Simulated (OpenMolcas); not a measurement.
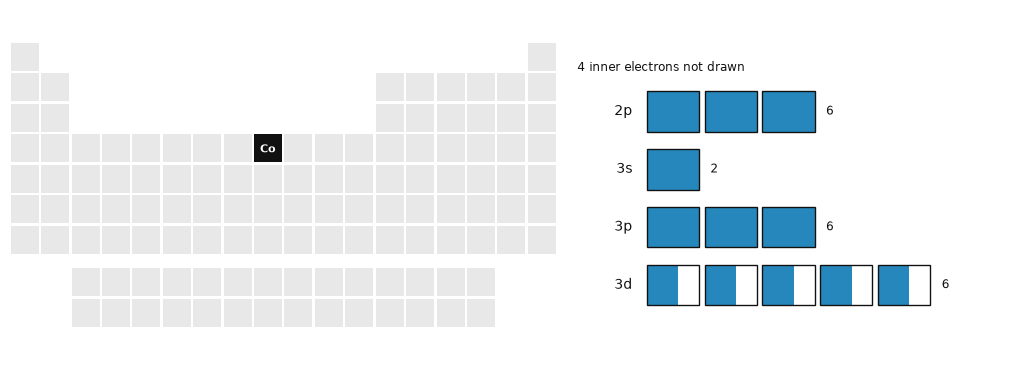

Left, the place of cobalt in the periodic table; right, the outer shells of the leading configuration of the lowest level: a box for each of the 2l + 1 orbitals, shaded by the share of the shell that is filled, with the electron count at the right.

**Run report: Co³⁺, multiconfigurational calculation (part 1 of 2)**

System: Co³⁺, among 3 point charges of −1.5 e at 1.85 Å, trigonal planar (D3h), whose field is part of the energies.
Method: state-averaged CASSCF, active space 6 electrons in the shell 3d, basis ANO-RCC-VTZP, DKH2 scalar Hamiltonian, spin-orbit coupling by RASSI with atomic mean-field integrals (OpenMolcas).

## Input file
```
&GATEWAY
Coord
1

Co 0.0 0.0 0.0
Basis=ANO-RCC-VTZP
Group=NoSym
NoMove
AngMom=0.0 0.0 0.0
AMFI
XField
3 Angstrom 0
1.850000 0.000000 0.000000 -1.500000
-0.925000 1.602147 0.000000 -1.500000
-0.925000 -1.602147 0.000000 -1.500000
&SEWARD
&RASSCF
FileOrb=start.orb
Symmetry=1
Spin=5
nActEl=6 0 0
Inactive=9
Ras2=5
CIRoot=5 5 1
SDav=5
CIMx=300
Iter=120 100
PrWF=0.3
OrbListing=Nothing
MaxOrb=0
>>> COPY $Project.JobIph JOB001
&RASSCF
FileOrb=start.orb
Symmetry=1
Spin=3
nActEl=6 0 0
Inactive=9
Ras2=5
CIRoot=45 45 1
SDav=45
CIMx=300
Iter=120 100
PrWF=0.3
OrbListing=Nothing
MaxOrb=0
>>> COPY $Project.JobIph JOB002
&RASSCF
FileOrb=start.orb
Symmetry=1
Spin=1
nActEl=6 0 0
Inactive=9
Ras2=5
CIRoot=50 50 1
SDav=50
CIMx=300
Iter=120 100
PrWF=0.3
OrbListing=Nothing
MaxOrb=0
>>> COPY $Project.JobIph JOB003
&RASSI
NrOfJobIphs=3 5 45 50
1 2 3 4 5
1 2 3 4 5 6 7 8 9 10 11 12 13 14 15 16 17 18 19 20 21 22 23 24 25 26 27
28 29 30 31 32 33 34 35 36 37 38 39 40 41 42 43 44 45
1 2 3 4 5 6 7 8 9 10 11 12 13 14 15 16 17 18 19 20 21 22 23 24 25 26 27
28 29 30 31 32 33 34 35 36 37 38 39 40 41 42 43 44 45 46 47 48 49 50
IphNames
JOB001
JOB002
JOB003
EJob
SpinOrbit
DIPRint=1.0
SOCoupling=1000.0
Subsets=2
Property=9
'ANGMOM' 1 'ANGMOM' 2 'ANGMOM' 3 'MLTPL  1' 1 'MLTPL  1' 2 'MLTPL  1' 3
'AMFI' 1 'AMFI' 2 'AMFI' 3
SOProperty=3
'ANGMOM' 1 'ANGMOM' 2 'ANGMOM' 3
```

The file start.orb holds starting orbitals from an earlier step. A driver script formed the levels outside the program, from RASSI's spin-orbit matrix and the active-space energies, averaged over the components of each term or state.

Hardware: 1 thread of Arm Neoverse V2, 24 GiB of memory available, shared host.

Command:
```bash
OMP_NUM_THREADS=1 MOLCAS_MEM=1689 MOLCAS_PROJECT=a pymolcas a.inp > a.log  # once for each step of the input, in one work folder
```

## Log (extracts)
```
--- SEWARD ---
Basis set label: CO.ANO-RCC...6S5P3D2F1G.

      Electronic valence basis set:
      ------------------
      Associated Effective Charge  27.000000 au
      Associated Actual Charge     27.000000 au
      Nuclear Model: Point charge

      Shell  nPrim  nBasis  Cartesian Spherical Contaminant
         s      21       6        X
         p      15       5        X
         d      10       3                 X
         f       6       2                 X
         g       4       1                 X
                  Relativistic Douglas-Kroll-Hess integrals:
                    - DKH order of Hamiltonian: 2
                    - DKH order of Properties : 0
                  Atomic mean-field integrals
--- RASSCF ---
Wave function specifications:
      -----------------------------

      Number of closed shell electrons          18
      Number of electrons in active shells       6
      Max number of holes in RAS1 space          0
      Max nr of electrons in RAS3 space          0
      Number of inactive orbitals                9
      Number of active orbitals                  5
      Number of secondary orbitals              45
      Spin quantum number                      2.0
      State symmetry                             1
Orbital specifications:
      -----------------------

      Symmetry species                           1
                                                 a
      Frozen orbitals                            0
      Inactive orbitals                          9
      Active orbitals                            5
      RAS1 orbitals                              0
      RAS2 orbitals                              5
      RAS3 orbitals                              0
      Secondary orbitals                        45
      Deleted orbitals                           0
      Number of basis functions                 59
      Number of CSFs                             5
      Number of root(s) required                 5
      Iter CI   SX   CI       RASSCF       Energy    max ROT     max BLB   max BLB  Level Ln srch  Step   QN
          iter iter root      energy       change     param      element    value   shift minimum  type update
 Nr of preliminary CI iterations:   1
      Total energies have been shifted. Add                -1000.00 au
        1   1   12    0  -393.37331362    0.00E+00  -1.72E-01*  14  31 1  5.03E-01*  0.00   0.00    SX    NO
        2   1   13    0  -393.65101664   -2.78E-01* -7.28E-02    9  23 1  3.64E-01*  0.02   0.00    SX    NO
        3   1   12    0  -393.68603984   -3.50E-02* -5.61E-02    7  21 1 -1.80E-01*  0.00   0.00    SX    NO
        4   1   13    0  -393.70161615   -1.56E-02* -4.03E-02    9  23 1  1.36E-01*  0.00   0.00    SX    NO
        5   1   12    0  -393.70761652   -6.00E-03* -1.59E-02    8  22 1 -9.62E-02*  0.00   0.57    LS   YES
        6   1   10    0  -393.71532199   -7.71E-03*  1.99E-03   13  30 1  5.49E-03*  0.00   1.08    QN   YES
        7   1    9    0  -393.71537392   -5.19E-05*  3.04E-04    9  23 1  6.01E-04*  0.00   0.97    QN   YES
        8   1    8    0  -393.71537436   -4.45E-07* -6.08E-05    8  22 1  1.23E-04*  0.00   0.86    QN   YES
        9   1    6    0  -393.71537439   -2.56E-08*  8.58E-06   12  16 1 -6.12E-06   0.00   1.01    QN   YES
       10   1    4    0  -393.71537439   -1.41E-10   3.11E-06   12  16 1  3.14E-06   0.00   0.81    QN   YES
      Convergence after 10 iterations
       11   1    4    0  -393.71537439   -1.80E-11   3.11E-06   12  17 1 -4.86E-07   0.00   0.81    QN   YES
      Natural orbitals and occupation numbers for root  1
      sym 1:   1.000000   1.000000   2.000000   1.000000   1.000000
      Natural orbitals and occupation numbers for root  2
      sym 1:   1.000000   2.000000   1.000000   1.000000   1.000000
      Natural orbitals and occupation numbers for root  3
      sym 1:   1.000000   2.000000   1.000000   1.000000   1.000000
::    RASSCF root number  1 Total energy:  -1393.73206083
::    RASSCF root number  2 Total energy:  -1393.72580534
::    RASSCF root number  3 Total energy:  -1393.72580534
::    RASSCF root number  4 Total energy:  -1393.69660022
::    RASSCF root number  5 Total energy:  -1393.69660022
--- RASSCF ---
Wave function specifications:
      -----------------------------

      Number of closed shell electrons          18
      Number of electrons in active shells       6
      Max number of holes in RAS1 space          0
      Max nr of electrons in RAS3 space          0
      Number of inactive orbitals                9
      Number of active orbitals                  5
      Number of secondary orbitals              45
      Spin quantum number                      1.0
      State symmetry                             1
Orbital specifications:
      -----------------------

      Symmetry species                           1
                                                 a
      Frozen orbitals                            0
      Inactive orbitals                          9
      Active orbitals                            5
      RAS1 orbitals                              0
      RAS2 orbitals                              5
      RAS3 orbitals                              0
      Secondary orbitals                        45
      Deleted orbitals                           0
      Number of basis functions                 59
      Number of CSFs                            45
      Number of root(s) required                45
      Iter CI   SX   CI       RASSCF       Energy    max ROT     max BLB   max BLB  Level Ln srch  Step   QN
          iter iter root      energy       change     param      element    value   shift minimum  type update
 Nr of preliminary CI iterations:   1
      Total energies have been shifted. Add                -1000.00 au
        1   1   11    0  -393.53655230    0.00E+00  -9.87E-03   14  31 1 -2.19E-02*  0.00   0.00    SX    NO
        2   1   11    0  -393.53709743   -5.45E-04* -4.97E-03    8  22 1 -2.19E-02*  0.00   0.00    SX    NO
        3   1   11    0  -393.53722756   -1.30E-04* -4.05E-03    7  23 1  1.34E-02*  0.00   0.00    SX    NO
        4   1   10    0  -393.53729572   -6.82E-05* -3.00E-03    7  23 1 -1.05E-02*  0.00   0.00    SX    NO
        5   1   10    0  -393.53733491   -3.92E-05* -1.28E-03    7  23 1  7.87E-03*  0.00   0.57    LS   YES
        6   1    5    0  -393.53738551   -5.06E-05*  1.08E-05   14  31 1 -4.01E-05   0.00   1.01    QN   YES
        7   1    4    0  -393.53738551   -2.85E-09  -8.06E-07    7  23 1 -4.19E-06   0.00   1.02    QN   YES
      Convergence after  7 iterations
        8   1    4    0  -393.53738551   -1.86E-11  -8.06E-07    7  23 1 -7.81E-07   0.00   1.02    QN   YES
      Natural orbitals and occupation numbers for root  1
      sym 1:   1.000000   1.500000   1.000784   1.500000   0.999216
      Natural orbitals and occupation numbers for root  2
      sym 1:   1.000000   1.500000   0.999216   1.500000   1.000784
      Natural orbitals and occupation numbers for root  3
      sym 1:   1.050547   1.000037   1.898905   0.999963   1.050547
::    RASSCF root number  1 Total energy:  -1393.60848187
::    RASSCF root number  2 Total energy:  -1393.60848187
::    RASSCF root number  3 Total energy:  -1393.60744145
::    RASSCF root number  4 Total energy:  -1393.60744145
::    RASSCF root number  5 Total energy:  -1393.60724638
::    RASSCF root number  6 Total energy:  -1393.60724003
::    RASSCF root number  7 Total energy:  -1393.60434937
::    RASSCF root number  8 Total energy:  -1393.60434937
::    RASSCF root number  9 Total energy:  -1393.60084911
::    RASSCF root number 10 Total energy:  -1393.60084911
::    RASSCF root number 11 Total energy:  -1393.60028491
::    RASSCF root number 12 Total energy:  -1393.59397593
::    RASSCF root number 13 Total energy:  -1393.59397593
::    RASSCF root number 14 Total energy:  -1393.59158032
::    RASSCF root number 15 Total energy:  -1393.59059061
::    RASSCF root number 16 Total energy:  -1393.59059061
::    RASSCF root number 17 Total energy:  -1393.58405740
::    RASSCF root number 18 Total energy:  -1393.58405740
::    RASSCF root number 19 Total energy:  -1393.58184069
::    RASSCF root number 20 Total energy:  -1393.58179365
::    RASSCF root number 21 Total energy:  -1393.57716883
::    RASSCF root number 22 Total energy:  -1393.57509874
::    RASSCF root number 23 Total energy:  -1393.56726975
::    RASSCF root number 24 Total energy:  -1393.56726975
::    RASSCF root number 25 Total energy:  -1393.56335329
::    RASSCF root number 26 Total energy:  -1393.56335329
::    RASSCF root number 27 Total energy:  -1393.56197136
::    RASSCF root number 28 Total energy:  -1393.56195783
::    RASSCF root number 29 Total energy:  -1393.55886974
::    RASSCF root number 30 Total energy:  -1393.55886974
--- RASSCF ---
Wave function specifications:
      -----------------------------

      Number of closed shell electrons          18
      Number of electrons in active shells       6
      Max number of holes in RAS1 space          0
      Max nr of electrons in RAS3 space          0
      Number of inactive orbitals                9
      Number of active orbitals                  5
      Number of secondary orbitals              45
      Spin quantum number                      0.0
      State symmetry                             1
Orbital specifications:
      -----------------------

      Symmetry species                           1
                                                 a
      Frozen orbitals                            0
      Inactive orbitals                          9
      Active orbitals                            5
      RAS1 orbitals                              0
      RAS2 orbitals                              5
      RAS3 orbitals                              0
      Secondary orbitals                        45
      Deleted orbitals                           0
      Number of basis functions                 59
      Number of CSFs                            50
      Number of root(s) required                50
      Iter CI   SX   CI       RASSCF       Energy    max ROT     max BLB   max BLB  Level Ln srch  Step   QN
          iter iter root      energy       change     param      element    value   shift minimum  type update
 Nr of preliminary CI iterations:   1
      Total energies have been shifted. Add                -1000.00 au
        1   1   11    0  -393.44880614    0.00E+00   4.39E-03   12  29 1 -9.03E-03*  0.00   0.00    SX    NO
        2   1   10    0  -393.44894067   -1.35E-04* -2.49E-03    7  23 1 -1.09E-02*  0.00   0.00    SX    NO
        3   1   10    0  -393.44897260   -3.19E-05* -1.99E-03    7  23 1  6.74E-03*  0.00   0.00    SX    NO
        4   1   10    0  -393.44898969   -1.71E-05* -1.49E-03    7  23 1 -5.31E-03*  0.00   0.00    SX    NO
        5   1   10    0  -393.44899951   -9.82E-06* -6.37E-04    7  23 1  3.98E-03*  0.00   0.57    LS   YES
        6   1    5    0  -393.44901250   -1.30E-05* -3.12E-06   12  29 1 -1.06E-05   0.00   1.00    QN   YES
        7   1    4    0  -393.44901251   -3.50E-10  -3.69E-07    9  21 1 -2.47E-06   0.00   1.08    QN   YES
      Convergence after  7 iterations
        8   1    4    0  -393.44901251   -4.55E-12  -3.69E-07    7  23 1 -2.26E-07   0.00   1.08    QN   YES
      Natural orbitals and occupation numbers for root  1
      sym 1:   1.000000   1.000000   1.999999   1.000000   1.000000
      Natural orbitals and occupation numbers for root  2
      sym 1:   1.000000   1.000000   2.000000   1.000000   1.000000
      Natural orbitals and occupation numbers for root  3
      sym 1:   1.499998   1.001271   1.000004   1.499998   0.998729
::    RASSCF root number  1 Total energy:  -1393.55784863
::    RASSCF root number  2 Total energy:  -1393.55784860
::    RASSCF root number  3 Total energy:  -1393.55174215
::    RASSCF root number  4 Total energy:  -1393.55174215
::    RASSCF root number  5 Total energy:  -1393.54640147
::    RASSCF root number  6 Total energy:  -1393.54640147
::    RASSCF root number  7 Total energy:  -1393.54533994
::    RASSCF root number  8 Total energy:  -1393.54399959
::    RASSCF root number  9 Total energy:  -1393.54399959
::    RASSCF root number 10 Total energy:  -1393.54234492
::    RASSCF root number 11 Total energy:  -1393.54230857
::    RASSCF root number 12 Total energy:  -1393.54167780
::    RASSCF root number 13 Total energy:  -1393.54167780
::    RASSCF root number 14 Total energy:  -1393.52997888
::    RASSCF root number 15 Total energy:  -1393.52997888
::    RASSCF root number 16 Total energy:  -1393.52986282
::    RASSCF root number 17 Total energy:  -1393.52986282
::    RASSCF root number 18 Total energy:  -1393.52951832
::    RASSCF root number 19 Total energy:  -1393.52890114
::    RASSCF root number 20 Total energy:  -1393.52885378
::    RASSCF root number 21 Total energy:  -1393.52520196
::    RASSCF root number 22 Total energy:  -1393.52520196
::    RASSCF root number 23 Total energy:  -1393.51068001
::    RASSCF root number 24 Total energy:  -1393.50303946
::    RASSCF root number 25 Total energy:  -1393.50303946
::    RASSCF root number 26 Total energy:  -1393.48420503
::    RASSCF root number 27 Total energy:  -1393.48420503
::    RASSCF root number 28 Total energy:  -1393.47430332
::    RASSCF root number 29 Total energy:  -1393.47428587
::    RASSCF root number 30 Total energy:  -1393.46645012
```

(Continued in part 2.) Outcome of the run: converged.

Time and hardware: the OpenMolcas run behind this took 22 s of wall time on one thread of Arm Neoverse V2. The machine was shared with other jobs.
